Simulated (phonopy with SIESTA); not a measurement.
# Vibrational modes of KZnF₃

KZnF₃ in the cubic space group Pm3̄m. Drawn are three of the zone-centre modes. The arrows give direction and relative size of each atom's displacement. Modes computed with LDA in SIESTA and phonopy by finite displacements in a 1 × 1 × 1 supercell (6 × 6 × 6 k-points for the unit cell).

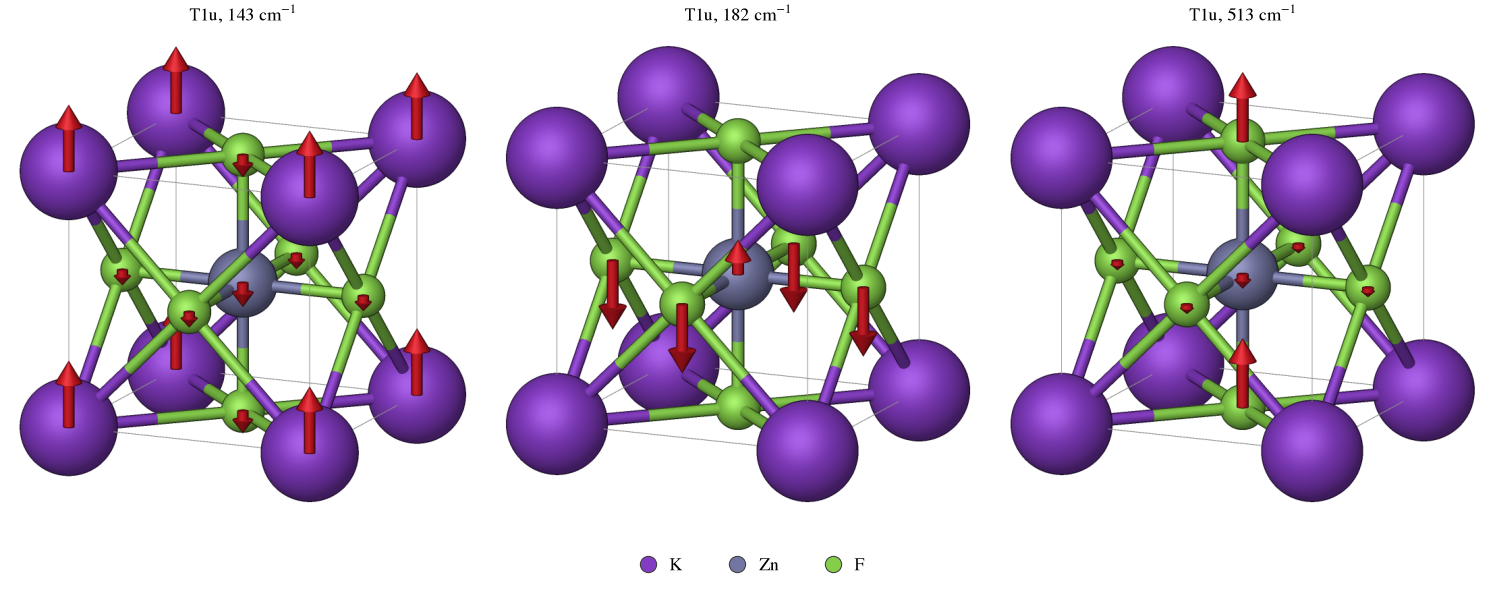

The T1u mode at 143 cm⁻¹ is threefold, so the motion can also point elsewhere; in it K has 75 % of the kinetic energy. The T1u mode at 182 cm⁻¹ is threefold, so the motion can also point elsewhere; in it F has 69 % of the kinetic energy. The T1u mode at 513 cm⁻¹ is threefold, so the motion can also point elsewhere; in it the K atom stays at rest and the Zn atom and the F atoms move.

The run (SIESTA, forces on displaced supercells, LDA, KZnF3, 5 atoms, k-mesh 6×6×6, basis DZP, supercell 1×1×1) took 2.6 min on 4 threads of Arm Neoverse V2, shared host.
